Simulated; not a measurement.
# Te_P in GaP: formation energy and charge states

Te on a P site (Te_P) in GaP (F4̄3m), in a supercell of 54 atoms, by r²SCAN. Formation energies are given with chemical potentials of the pure elements. For P that is the P-rich limit. Other conditions shift all charge states alike, by an amount that depends on the compounds of Te too. Each straight piece belongs to one charge state, whose charge is the slope; dots mark the transition levels.

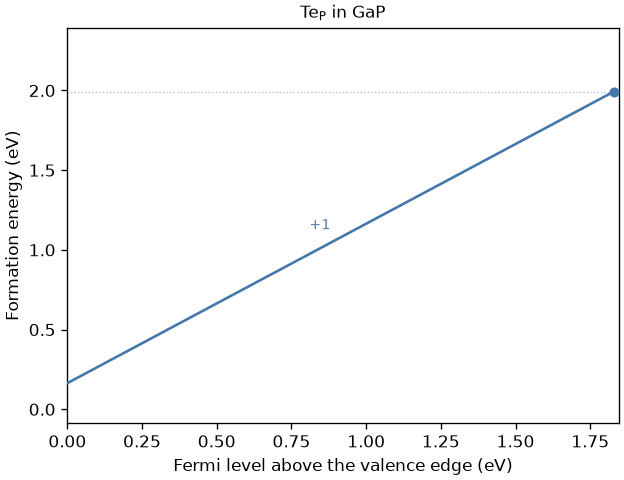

**Which charge state is the lowest with the Fermi level 1.5 eV above the valence edge, and what does the defect cost there?** +1, at 1.66 eV.

**Where is the level ε(+1/0)?** 1.83 eV above the valence edge, which is 0.02 eV below the conduction edge.

**Does it act as a donor or an acceptor when the Fermi level is in the middle of the gap?** As a donor: it is positively charged.

Levels within about 0.2 eV of a band edge can't be told from shallow ones in a cell of 54 atoms. Charge states from +1 to −1 were run. In charge state −1 carriers would sit in a band of the host, so it is left out. Charged states carry corrections for the periodic images and the potential's zero, of up to 0.35 eV. The gap is 1.85 eV in r²SCAN, as a rule still less than the measured one. Te is taken from the pure element. If one of its compounds is more stable under these conditions, the defect costs more, by the same amount in every charge state.

Values given without a source come from calculations.

Measured cost of this study's runs, whether or not they are used above, on shared hosts:

| run | level | formula | atoms | charge | k-mesh | cutoff | hardware | runs | wall time |
| --- | --- | --- | --- | --- | --- | --- | --- | --- | --- |
| cell relaxation | r2SCAN | GaP | 2 | 0 | 9×9×9 | 500 eV | 1 × NVIDIA GB200 (shared by up to 2 runs) with 32 threads of Arm Neoverse V2 | 1 | 1.7 s |
| SCF | r2SCAN | GaP | 2 | 0 | 9×9×9 | 500 eV | 1 × NVIDIA GB200 (shared by up to 2 runs) with 32 threads of Arm Neoverse V2 | 1 | 1.2 s |
| SCF | r2SCAN | GaP | 54 | 0 | 1×1×1 | 500 eV | 1 × NVIDIA GB200 (shared by up to 2 runs) with 32 threads of Arm Neoverse V2 | 2 | 1.4 s each |
| relaxation of atoms | r2SCAN | Ga27TeP26 | 54 | -1 | 2×2×2 | 500 eV | 1 × NVIDIA GB200 (shared by up to 2 runs) with 32 threads of Arm Neoverse V2 | 1 | 9.6 s |
| relaxation of atoms | r2SCAN, spin-polarised | Ga27TeP26 | 54 | 0 | 2×2×2 | 500 eV | 1 × NVIDIA GB200 (shared by up to 2 runs) with 32 threads of Arm Neoverse V2 | 1 | 18 s |
| relaxation of atoms | r2SCAN | Ga27TeP26 | 54 | +1 | 2×2×2 | 500 eV | 1 × NVIDIA GB200 (shared by up to 2 runs) with 32 threads of Arm Neoverse V2 | 1 | 10 s |
| relaxation of atoms | r2SCAN | GaP | 2 | 0 | 6×6×6 | 500 eV | 1 × NVIDIA GB200 (shared by up to 2 runs) with 32 threads of Arm Neoverse V2 | 1 | 1.9 s |
| SCF, from a saved state | r2SCAN | Ga27TeP26 | 54 | -1 | 2×2×2 | 500 eV | 1 × NVIDIA GB200 (shared by up to 2 runs) with 32 threads of Arm Neoverse V2 | 1 | 3.1 s |
| SCF and fields at the nuclei, from a saved state | r2SCAN, spin-polarised | Ga27TeP26 | 54 | 0 | 2×2×2 | 500 eV | 1 × NVIDIA GB200 (shared by up to 2 runs) with 32 threads of Arm Neoverse V2 | 1 | 7.6 s |
| SCF, from a saved state | r2SCAN | Ga27TeP26 | 54 | +1 | 2×2×2 | 500 eV | 1 × NVIDIA GB200 (shared by up to 2 runs) with 32 threads of Arm Neoverse V2 | 1 | 2.8 s |
| SCF and bands | r2SCAN | GaP | 2 | 0 | 6×6×6 | 500 eV | 1 × NVIDIA GB200 (shared by up to 2 runs) with 32 threads of Arm Neoverse V2 | 1 | 2.9 s |
| place-levels (post-processing) | r2SCAN | Ga27TeP26 | 54 | 0 | – | – | 32 threads of Arm Neoverse V2 | 1 | 0.16 s |

Each time is that of one step. Some steps read the files of earlier runs, which need not all be listed here.
